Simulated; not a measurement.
## Charge state 0 of H_N in Al3GaN4 (Pm)

Aim: the structure, spin and electronic states of H_N in Al3GaN4 (Pm) with charge 0. The model is a cell of 96 host atoms with 1 N taken out and 1 H put in.

Method: plane-wave PAW DFT, PBEsol; relaxation and single points of a defect supercell.

### Step 1. Set-up

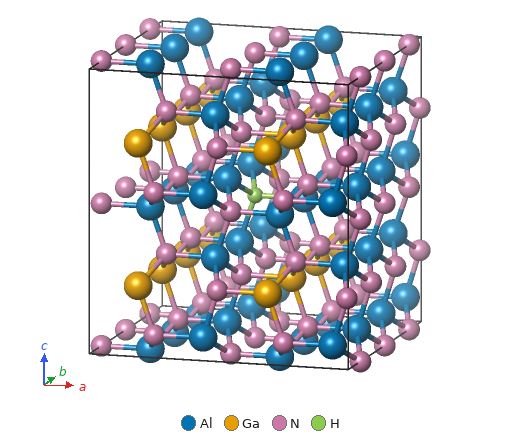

Start, viewed slightly off an axis; aluminium blue, gallium orange, nitrogen pink, hydrogen green. Some periodic images of atoms are drawn too.

The cell holds 96 atoms: 36 Al, 12 Ga, 47 N and 1 H. Its edges and angles: a = 10.087 Å, b = 9.390 Å, c = 10.836 Å, α = 90.0°, β = 90.0°, γ = 90.0°. It derives from Al3GaN4 (space group Pm). Nearest the centre at fractional (0.561, 0.500, 0.584): H78 at 0.00 Å, Al66 at 1.90 Å, Al91 at 1.90 Å, Al75 at 1.90 Å, Al73 at 1.91 Å, N23 at 3.07 Å, N48 at 3.09 Å, N32 at 3.09 Å.

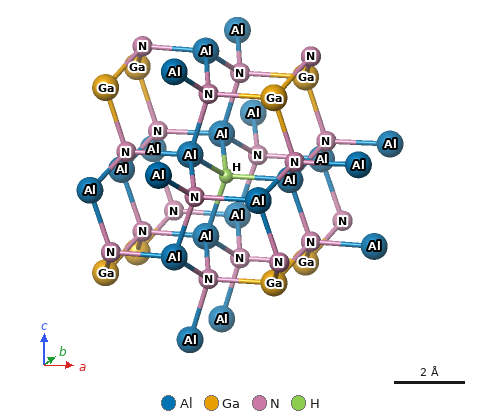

The atoms within 5 Å of the centre.

Screening for the image-charge correction: ε∞ = (4.99, 4.79, 4.80), ε0 = (9.98, 8.63, 8.67), from a response run on this crystal (DFPT, PBEsol) at that run's own cell.

The cell's shortest repeat is 9.4 Å.

The total moment is held at 2 μB.

### Step 2. Relaxation, PBEsol

Each atom starts 0.05 Å or so off its site in a random direction: a symmetric start keeps its symmetry, and would miss off-centre moves and Jahn–Teller distortions. Forces are taken at one point at (¼, ¼, ¼). The moment is locked at 2 μB to get this spin state; other moments, where tried, are runs of their own.

q0_M2.relax/input.yaml

```yaml
crystal:
  lattice:
    - [10.08692036, 0.0, 0.00025278]
    - [0.0, 9.39015678, 0.0]
    - [-0.00644816, 0.0, 10.83601904]
  atoms:
    - { symbol: Al, position: [0.25011429, 0.16666667, 0.08366547] }
    - { symbol: Al, position: [0.00045975, 0.16666667, 0.41740262] }
    - { symbol: Al, position: [0.00054363, 0.0, 0.16584607] }
    - { symbol: Ga, position: [0.24970976, 0.0, 0.33310101] }
    - { symbol: "N", position: [0.05558729, 0.0, 0.33316331] }
    - { symbol: "N", position: [0.06122767, 0.16666667, 0.08357752] }
    - { symbol: "N", position: [0.31256195, 0.16666667, 0.42009678] }
    - { symbol: "N", position: [0.31159516, 0.0, 0.16314772] }
    - { symbol: Al, position: [0.25011429, 0.16666667, 0.58366547] }
    - { symbol: Al, position: [0.00045975, 0.16666667, 0.91740262] }
    - { symbol: Al, position: [0.00054363, 0.0, 0.66584607] }
    - { symbol: Ga, position: [0.24970976, 0.0, 0.83310101] }
    - { symbol: "N", position: [0.05558729, 0.0, 0.83316331] }
    - { symbol: "N", position: [0.06122767, 0.16666667, 0.58357752] }
    - { symbol: "N", position: [0.31256195, 0.16666667, 0.92009678] }
    - { symbol: "N", position: [0.31159516, 0.0, 0.66314772] }
    - { symbol: Al, position: [0.25011429, 0.5, 0.08366547] }
    - { symbol: Al, position: [0.00045975, 0.5, 0.41740262] }
    - { symbol: Al, position: [0.00054363, 0.33333333, 0.16584607] }
    - { symbol: Ga, position: [0.24970976, 0.33333333, 0.33310101] }
    - { symbol: "N", position: [0.05558729, 0.33333333, 0.33316331] }
    - { symbol: "N", position: [0.06122767, 0.5, 0.08357752] }
    - { symbol: "N", position: [0.31256195, 0.5, 0.42009678] }
    - { symbol: "N", position: [0.31159516, 0.33333333, 0.16314772] }
    - { symbol: Al, position: [0.25011429, 0.5, 0.58366547] }
    - { symbol: Al, position: [0.00045975, 0.5, 0.91740262] }
    - { symbol: Al, position: [0.00054363, 0.33333333, 0.66584607] }
    - { symbol: Ga, position: [0.24970976, 0.33333333, 0.83310101] }
    - { symbol: "N", position: [0.05558729, 0.33333333, 0.83316331] }
    - { symbol: "N", position: [0.06122767, 0.5, 0.58357752] }
    - { symbol: "N", position: [0.31256195, 0.5, 0.92009678] }
    - { symbol: "N", position: [0.31159516, 0.33333333, 0.66314772] }
    - { symbol: Al, position: [0.25011429, 0.83333333, 0.08366547] }
    - { symbol: Al, position: [0.00045975, 0.83333333, 0.41740262] }
    - { symbol: Al, position: [0.00054363, 0.66666667, 0.16584607] }
    - { symbol: Ga, position: [0.24970976, 0.66666667, 0.33310101] }
    - { symbol: "N", position: [0.05558729, 0.66666667, 0.33316331] }
    - { symbol: "N", position: [0.06122767, 0.83333333, 0.08357752] }
    - { symbol: "N", position: [0.31256195, 0.83333333, 0.42009678] }
    - { symbol: "N", position: [0.31159516, 0.66666667, 0.16314772] }
    - { symbol: Al, position: [0.25011429, 0.83333333, 0.58366547] }
    - { symbol: Al, position: [0.00045975, 0.83333333, 0.91740262] }
    - { symbol: Al, position: [0.00054363, 0.66666667, 0.66584607] }
    - { symbol: Ga, position: [0.24970976, 0.66666667, 0.83310101] }
    - { symbol: "N", position: [0.05558729, 0.66666667, 0.83316331] }
    - { symbol: "N", position: [0.06122767, 0.83333333, 0.58357752] }
    - { symbol: "N", position: [0.31256195, 0.83333333, 0.92009678] }
    - { symbol: "N", position: [0.31159516, 0.66666667, 0.66314772] }
    - { symbol: Al, position: [0.75011429, 0.16666667, 0.08366547] }
    - { symbol: Al, position: [0.50045975, 0.16666667, 0.41740262] }
    - { symbol: Al, position: [0.50054363, 0.0, 0.16584607] }
    - { symbol: Ga, position: [0.74970976, 0.0, 0.33310101] }
    - { symbol: "N", position: [0.55558729, 0.0, 0.33316331] }
    - { symbol: "N", position: [0.56122767, 0.16666667, 0.08357752] }
    - { symbol: "N", position: [0.81256195, 0.16666667, 0.42009678] }
    - { symbol: "N", position: [0.81159516, 0.0, 0.16314772] }
    - { symbol: Al, position: [0.75011429, 0.16666667, 0.58366547] }
    - { symbol: Al, position: [0.50045975, 0.16666667, 0.91740262] }
    - { symbol: Al, position: [0.50054363, 0.0, 0.66584607] }
    - { symbol: Ga, position: [0.74970976, 0.0, 0.83310101] }
    - { symbol: "N", position: [0.55558729, 0.0, 0.83316331] }
    - { symbol: "N", position: [0.56122767, 0.16666667, 0.58357752] }
    - { symbol: "N", position: [0.81256195, 0.16666667, 0.92009678] }
    - { symbol: "N", position: [0.81159516, 0.0, 0.66314772] }
    - { symbol: Al, position: [0.75011429, 0.5, 0.08366547] }
    - { symbol: Al, position: [0.50045975, 0.5, 0.41740262] }
    - { symbol: Al, position: [0.50054363, 0.33333333, 0.16584607] }
    - { symbol: Ga, position: [0.74970976, 0.33333333, 0.33310101] }
    - { symbol: "N", position: [0.55558729, 0.33333333, 0.33316331] }
    - { symbol: "N", position: [0.56122767, 0.5, 0.08357752] }
    - { symbol: "N", position: [0.81256195, 0.5, 0.42009678] }
    - { symbol: "N", position: [0.81159516, 0.33333333, 0.16314772] }
    - { symbol: Al, position: [0.75011429, 0.5, 0.58366547] }
    - { symbol: Al, position: [0.50045975, 0.5, 0.91740262] }
    - { symbol: Al, position: [0.50054363, 0.33333333, 0.66584607] }
    - { symbol: Ga, position: [0.74970976, 0.33333333, 0.83310101] }
    - { symbol: "N", position: [0.55558729, 0.33333333, 0.83316331] }
    - { symbol: H, position: [0.56122767, 0.5, 0.58357752] }
    - { symbol: "N", position: [0.81256195, 0.5, 0.92009678] }
    - { symbol: "N", position: [0.81159516, 0.33333333, 0.66314772] }
    - { symbol: Al, position: [0.75011429, 0.83333333, 0.08366547] }
    - { symbol: Al, position: [0.50045975, 0.83333333, 0.41740262] }
    - { symbol: Al, position: [0.50054363, 0.66666667, 0.16584607] }
    - { symbol: Ga, position: [0.74970976, 0.66666667, 0.33310101] }
    - { symbol: "N", position: [0.55558729, 0.66666667, 0.33316331] }
    - { symbol: "N", position: [0.56122767, 0.83333333, 0.08357752] }
    - { symbol: "N", position: [0.81256195, 0.83333333, 0.42009678] }
    - { symbol: "N", position: [0.81159516, 0.66666667, 0.16314772] }
    - { symbol: Al, position: [0.75011429, 0.83333333, 0.58366547] }
    - { symbol: Al, position: [0.50045975, 0.83333333, 0.91740262] }
    - { symbol: Al, position: [0.50054363, 0.66666667, 0.66584607] }
    - { symbol: Ga, position: [0.74970976, 0.66666667, 0.83310101] }
    - { symbol: "N", position: [0.55558729, 0.66666667, 0.83316331] }
    - { symbol: "N", position: [0.56122767, 0.83333333, 0.58357752] }
    - { symbol: "N", position: [0.81256195, 0.83333333, 0.92009678] }
    - { symbol: "N", position: [0.81159516, 0.66666667, 0.66314772] }
  host:
    repeats: [2, 3, 2]
    atoms:
      - { symbol: Al, position: [0.50022857, 0.5, 0.16733093] }
      - { symbol: Al, position: [0.00091951, 0.5, 0.83480524] }
      # ... 6 more atoms of the perfect host
basis:
  ecutwfc: 420
  xc_grid: 2
hamiltonian:
  xc: pbesol
kpoints:
  mp_grid: { grid: [1, 1, 1], shift: [0.25, 0.25, 0.25] }
magnetization:
  spin_polarized: true
  initial_magnetization: 2
  spin_locking: { lock_magnetization: hard }
scf:
  occupations: { method: fixed }
  max_iter: 80
output:
  forces: true
  charged_corrections:
    epsilon: [4.99, 4.79, 4.8]
    static_epsilon: [9.98, 8.63, 8.67]
    defect_position: [0.561228, 0.5, 0.583578]
relax:
  f_tol: 0.02
  max_steps: 80
  random_displacement: { amplitude: 0.05, seed: 2144 }
checkpoint:
  write: "../q0_M2.relax.run"
  compress: false
  write_wavefunctions: true
  write_every: 100000
```

Command:

```
> dft run input.yaml --threads 8 --pin off --max-ram 14131MiB --backend cpu --events-out ev --progress --plain --runs-dir out
```

Numbers of over 12 decimals in the logs are rounded to 6 here.

Output:

```text
[... repeated set-up lines and file paths are left out, and long positions are rounded to six places ...]
Engine: dft, aarch64-unknown-linux-gnu
Pseudopotentials: kind: paw
Pseudopotential: Al, paw, valence charge 3, recommended cutoff 420 eV (normal), Al.paw
Pseudopotential: Ga, paw, valence charge 13, recommended cutoff 420 eV (normal), Ga.paw
Pseudopotential: N, paw, valence charge 5, recommended cutoff 420 eV (normal), N.paw
Pseudopotential: H, paw, valence charge 1, recommended cutoff 420 eV (normal), H.paw
Functional definition: PBEsol
  exchange = pbesol_x
  correlation = pbesol_c
Crystal: 96 atoms, lattice volume = 1026.364 Å³
Basis set: ecut = 420 eV, 20007 PW (Γ), exchange–correlation on 144×128×150 points (8 copies of the dense FFT grid, shifted against one another)
Bands: 347, of which v1, the nominal top of the filled ones, is band 250 counted from 1 (249 counted from 0)
Symmetry: 1 space group operations
k-points: 1
Non-local potential: Al, projectors of the file, l = 0: 2, l = 1: 2, l = 2: 1
Non-local potential: Ga, projectors of the file, l = 0: 2, l = 1: 2, l = 2: 3, l = 3: 1
Non-local potential: N, projectors of the file, l = 0: 2, l = 1: 2, l = 2: 1
Non-local potential: H, projectors of the file, l = 0: 2, l = 1: 1
PAW form: soft (Blöchl's): semilocal exchange-correlation on the pseudo side does not see the compensation charge
PAW frozen core: Al, regenerated for the run's functional, and the local potential with it (the file was generated under x = pbe(κ = 0.804, μ = 0.219515), c = pbe(β = 0.066725))
PAW frozen core: Ga, regenerated for the run's functional, and the local potential with it (the file was generated under x = pbe(κ = 0.804, μ = 0.219515), c = pbe(β = 0.066725))
PAW frozen core: N, regenerated for the run's functional, and the local potential with it (the file was generated under x = pbe(κ = 0.804, μ = 0.219515), c = pbe(β = 0.066725))
PAW one-centre angular grid: Al, 110 points (default); XC on 64 Gauss nodes
PAW one-centre angular grid: Ga, 590 points (default); XC on 64 Gauss nodes
PAW one-centre angular grid: N, 110 points (default); XC on 64 Gauss nodes
PAW one-centre angular grid: H, 110 points (default); XC on 64 Gauss nodes
Initial density: superposition of atomic densities (chi_scale 0.1, normalization cell, long waves kept (reshape's long-wave potential 0.28 eV rms))
Starting moments: Σ|m| = 2 μB on 96 of 96 sites
Initial wavefunctions: pseudopotential atomic-orbital guess
Functional: x = pbesol(κ = 0.804, μ = 0.123457), c = pbesol(β = 0.046)
SCF iter   1: F=—  HF=-81767.511482 eV  |F-HF|=—  |Δ(HF+E_count)|=         —  Δρ=6.16e-2 (↑6.02e-2 ↓6.16e-2)  dr2=1.69e2  dr2_m=1.60e-1  M=2.000 μB ∫|m|=2.016 μB  β_m=0.30  ethr=3.10e-3  ⟨swp⟩=5.0  Hψ=2088  notcnv=0  defer=188
preconditioner: auto → Resta (q_TF=auto, 2.420 Å⁻¹)  ε∞=3.7  [insulator: Δε(μ)=0.031 eV  Ē_g=15.729 eV  n_scr=252 (ndim 8)  ℏωp=25.9 eV  f_vac=0.000  ε∞_Penn≈3.7]
spin=Collinear: Resta preconditioning applied to the charge; magnetization (m = ρ↑ − ρ↓) channel mixes plain (no charge-response kernel on spin).
SCF iter   2: F=—  HF=-81729.368693 eV  |F-HF|=—  |Δ(HF+E_count)|=    3.81e1  Δρ=3.25e-2 (↑3.15e-2 ↓3.25e-2)  dr2=4.44e1  dr2_m=9.25e-2  M=2.000 μB ∫|m|=2.022 μB  β_m=0.44  ethr=3.10e-3  ⟨swp⟩=2.0  Hψ=1217  notcnv=0  defer=188
SCF iter   3: F=—  HF=-81716.534275 eV  |F-HF|=—  |Δ(HF+E_count)|=    1.28e1  Δρ=1.25e-2 (↑1.24e-2 ↓1.25e-2)  dr2=3.90e0  dr2_m=1.41e-2  M=2.000 μB ∫|m|=2.038 μB  β_m=0.68  ethr=3.10e-3  ⟨swp⟩=2.0  Hψ=1034  notcnv=0  defer=188
SCF iter   4: F=—  HF=-81715.568118 eV  |F-HF|=—  |Δ(HF+E_count)|=   9.66e-1  Δρ=1.47e-3 (↑1.47e-3 ↓1.41e-3)  dr2=7.55e-2  dr2_m=4.35e-4  M=2.000 μB ∫|m|=2.063 μB  β_m=0.77  ethr=7.79e-4  ⟨swp⟩=2.0  Hψ=901  notcnv=0  defer=190
SCF iter   5: F=—  HF=-81715.585531 eV  |F-HF|=—  |Δ(HF+E_count)|=   1.74e-2  Δρ=9.64e-4 (↑9.64e-4 ↓9.28e-4)  dr2=2.51e-2  dr2_m=1.77e-4  M=2.000 μB ∫|m|=2.066 μB  β_m=0.71  ethr=1.51e-5  ⟨swp⟩=3.0  Hψ=1013  notcnv=0  defer=190
SCF iter   6: F=—  HF=-81715.579789 eV  |F-HF|=—  |Δ(HF+E_count)|=   5.74e-3  Δρ=2.28e-4 (↑2.28e-4 ↓2.01e-4)  dr2=1.56e-3  dr2_m=2.51e-5  M=2.000 μB ∫|m|=2.067 μB  β_m=0.72  ethr=5.03e-6  ⟨swp⟩=2.0  Hψ=1010  notcnv=0  defer=190
SCF iter   7: F=—  HF=-81715.579900 eV  |F-HF|=—  |Δ(HF+E_count)|=   1.11e-4  Δρ=7.63e-5 (↑7.63e-5 ↓6.96e-5)  dr2=2.18e-4  dr2_m=1.96e-6  M=2.000 μB ∫|m|=2.067 μB  β_m=0.78  ethr=3.11e-7  ⟨swp⟩=2.0  Hψ=1184  notcnv=0  defer=190
SCF iter   8: F=—  HF=-81715.579951 eV  |F-HF|=—  |Δ(HF+E_count)|=   5.11e-5  Δρ=4.23e-5 (↑4.23e-5 ↓4.09e-5)  dr2=7.04e-5  dr2_m=3.08e-7  M=2.000 μB ∫|m|=2.067 μB  β_m=0.75  ethr=4.37e-8  ⟨swp⟩=2.0  Hψ=1007  notcnv=0  defer=190
SCF iter   9: F=—  HF=-81715.579948 eV  |F-HF|=—  |Δ(HF+E_count)|=   3.10e-6  Δρ=8.71e-6 (↑8.71e-6 ↓8.33e-6)  dr2=2.89e-6  dr2_m=5.14e-8  M=2.000 μB ∫|m|=2.067 μB  β_m=0.80  ethr=2.00e-9  ⟨swp⟩=2.0  Hψ=1853  notcnv=0
SCF iter  10: F=—  HF=-81715.579948 eV  |F-HF|=—  |Δ(HF+E_count)|=   5.12e-7  Δρ=6.15e-6 (↑6.15e-6 ↓3.94e-6)  dr2=1.05e-6  dr2_m=5.19e-8  M=2.000 μB ∫|m|=2.067 μB  β_m=0.75  ethr=5.77e-10  ⟨swp⟩=3.0  Hψ=1380  notcnv=0
[...]
relax step  14: F+E_penalty+E_count = -81718.54056252 eV  Δ(F+E_penalty+E_count) = +9.515e-4 eV  max|allowed force component| = 1.335e-1 eV/Å  Δτ_max = 0.0974 Å  (8 SCF iters, dr2 threshold 7.78e-7 eV, rejected (line search))
relax step  15: F+E_penalty+E_count = -81718.54884756 eV  Δ(F+E_penalty+E_count) = -7.334e-3 eV  max|allowed force component| = 6.277e-2 eV/Å  Δτ_max = 0.0440 Å  (9 SCF iters, accepted)
relax step  16: F+E_penalty+E_count = -81718.55184615 eV  Δ(F+E_penalty+E_count) = -2.999e-3 eV  max|allowed force component| = 8.400e-2 eV/Å  Δτ_max = 0.0489 Å  (8 SCF iters, dr2 threshold 4.79e-7 eV, accepted)
relax step  17: F+E_penalty+E_count = -81718.55615543 eV  Δ(F+E_penalty+E_count) = -4.309e-3 eV  max|allowed force component| = 6.102e-2 eV/Å  Δτ_max = 0.0165 Å  (7 SCF iters, dr2 threshold 4.34e-6 eV, accepted)
relax step  18: F+E_penalty+E_count = -81718.56014694 eV  Δ(F+E_penalty+E_count) = -3.992e-3 eV  max|allowed force component| = 1.365e-1 eV/Å  Δτ_max = 0.0908 Å  (8 SCF iters, dr2 threshold 1.96e-6 eV, accepted)
relax step  19: F+E_penalty+E_count = -81718.56587647 eV  Δ(F+E_penalty+E_count) = -5.730e-3 eV  max|allowed force component| = 7.737e-2 eV/Å  Δτ_max = 0.0561 Å  (7 SCF iters, dr2 threshold 9.83e-6 eV, accepted)
relax step  20: F+E_penalty+E_count = -81718.56946868 eV  Δ(F+E_penalty+E_count) = -3.592e-3 eV  max|allowed force component| = 3.049e-2 eV/Å  Δτ_max = 0.0226 Å  (7 SCF iters, dr2 threshold 1.92e-6 eV, accepted)
relax step  21: F+E_penalty+E_count = -81718.56961733 eV  Δ(F+E_penalty+E_count) = -1.487e-4 eV  max|allowed force component| = 3.950e-2 eV/Å  Δτ_max = 0.0215 Å  (8 SCF iters, accepted)
[...]
relax step  22: F+E_penalty+E_count = -81718.57018333 eV  Δ(F+E_penalty+E_count) = -5.660e-4 eV  max|allowed force component| = 8.813e-3 eV/Å  Δτ_max = 0.0092 Å  (8 SCF iters, accepted)
NSCF: frozen V_eff on 1 k-points
the band table was solved once a step of the walk had ended and its energy, with any forces and stress, was formed, with the checks that follow a solve (3263 applications of the Hamiltonian). They found nothing against the state; [...]
SCF converged after 8 iterations
Stability checked in part: among states of this total moment the steps that led to this state did not find it unstable. No probe was made; neither looks for a lower state of another moment (fixed_total_moment; see scf.lower_state_search)
Magnetization: 2.0000 μB (251.0000 up, 249.0000 down)
Absolute magnetization: 2.0528 μB (∫|ρ↑−ρ↓|, with the PAW one-centre terms)
Spin contamination: 0.0043 ħ² per cell (⟨S²⟩ above its minimum at these occupations)
Per-site moments (μB) at R_I (Å): [(7.336418021634696e-5, 0.775523), (0.00023499, 0.780778), (4.1376995525929615e-5, 0.781273), [... 93 left out ...]
Free energy (F): -81718.570183 eV
Harris-Foulkes:  -81718.570183 eV  (|F-HF|=1.08e-9)
Internal energy: -81718.570183 eV  (E = F + TS)
E sigma→0 (E₀):  -81718.570183 eV
Fermi energy:    10.552250 (↑ 10.552250, ↓ 7.450478) eV
--- Per-component energies (eV) ---
  E_band       = 242.912196
  E_kinetic    = 8556.915630
  E_local      = -38267.165797  (includes V_loc(G=0)·N_el)
  E_nonlocal   = 7667.871154
  E_hartree    = 16881.038017
  E_xc         = -5105.423835
  E_vxc        = -5409.477755  (∫ρ·V_xc dr)
  E_paw        = -45589.153330  (= ΣΔE_a)
  E_vpaw       = -6067.309201  (= ΣTr[D̂ρ^β])
  E_aug_tail   = 0.002287  (compensation charges beyond the density's cutoff)
  E_ewald      = -25875.019693
  E_core_change = 12.365383  (= ΣΔE_core)
  E_smearing   = -0.000000  (= −TS)
  E_closure    = -0.000000  (closes the sum)
  Σ components = -81718.570183   (vs F -81718.570183, Δ=0.00e0)
--- Forces (eV/Å), atoms counted from 1 ---
  atom   1  Al     0.00020462     0.00014566     0.00021233
  atom   2  Al     0.00055736     0.00017138    -0.00035624
  [... 20 atoms left out ...]
  atom  23  N      0.00062722    -0.00060610    -0.00079551
  [... 8 atoms left out ...]
  atom  32  N      0.00134809    -0.00096655    -0.00044704
  [... 15 atoms left out ...]
  atom  48  N     -0.00152181     0.00034923     0.00118575
  [... 17 atoms left out ...]
  atom  66  Al    -0.00046440    -0.00083907     0.00647627
  [... 6 atoms left out ...]
  atom  73  Al     0.00442664     0.00019282    -0.00095582
  [... 1 atom left out ...]
  atom  75  Al    -0.00072695    -0.00505390    -0.00135772
  [... 2 atoms left out ...]
  atom  78  H     -0.00407332    -0.00109694    -0.00881211
  [... 1 atom left out ...]
  atom  80  N      0.00265079    -0.00051113     0.00210224
  [... 10 atoms left out ...]
  atom  91  Al    -0.00148150     0.00419953     0.00022541
  [... 4 atoms left out ...]
  atom  96  N      0.00043089    -0.00141946     0.00087575
  max |Σ_I F_I| component: 7.45e-5 eV/Å
--- Band table (eV) ---
  k-point 0 ↑: bands = ["-7.5538", "-7.2325", "-7.1782", "-7.1195", [... 339 left out ...] "17.3852", "17.4179", "17.4412", "17.5217"]
  k-point 0 ↓: bands = ["-7.5403", "-7.2202", "-7.1652", "-7.1047", [... 339 left out ...] "17.4074", "17.4475", "17.5004", "17.5606"]
--- Relaxed structure (22 steps of the walk, 20 accepted, 0 SCFs on fresh bases) ---
  F+E_penalty+E_count = -81718.57018333 eV   max|allowed force component| = 8.813e-3 eV/Å
  atoms:
    - { symbol: Al, position: [0.249147, 0.166614, 0.083402] }
    - { symbol: Al, position: [-0.001045, 0.166585, 0.417594] }
    [... 20 atoms left out ...]
    - { symbol: N, position: [0.306904, 0.499954, 0.417713] }
    [... 8 atoms left out ...]
    - { symbol: N, position: [0.306716, 0.332400, 0.664535] }
    [... 15 atoms left out ...]
    - { symbol: N, position: [0.307838, 0.670028, 0.665464] }
    [... 17 atoms left out ...]
    - { symbol: Al, position: [0.493051, 0.488838, 0.415029] }
    [... 6 atoms left out ...]
    - { symbol: Al, position: [0.763920, 0.500892, 0.585223] }
    [... 1 atom left out ...]
    - { symbol: Al, position: [0.494773, 0.335622, 0.659167] }
    [... 2 atoms left out ...]
    - { symbol: H, position: [0.597673, 0.444174, 0.548174] }
    [... 1 atom left out ...]
    - { symbol: N, position: [0.815803, 0.331970, 0.664431] }
    [... 10 atoms left out ...]
    - { symbol: Al, position: [0.496981, 0.670651, 0.672282] }
    [... 4 atoms left out ...]
    - { symbol: N, position: [0.815974, 0.669851, 0.665023] }
```

The job ended after 8.6 min (8 threads of Arm Neoverse V1, shared host; peak memory 3.9 GiB).

(Continued in part 2 of 2.)

[Logs are printed without paths, hosts, clocks, repeated set-up lines and the standing remarks that a program may print on its own settings, such as how far it seeks lower states.]

[Hosts, paths, dates, database ids (printed as entryN), source tags and the programs' standing remarks are cut or masked in the printed files.]

[A defect's name tells the site on which it was built; relaxed atoms can leave that site.]

[For some hosts the program warned that the k-mesh of the response run may be too coarse for force constants and the static dielectric constant; such warnings are not shown here.]
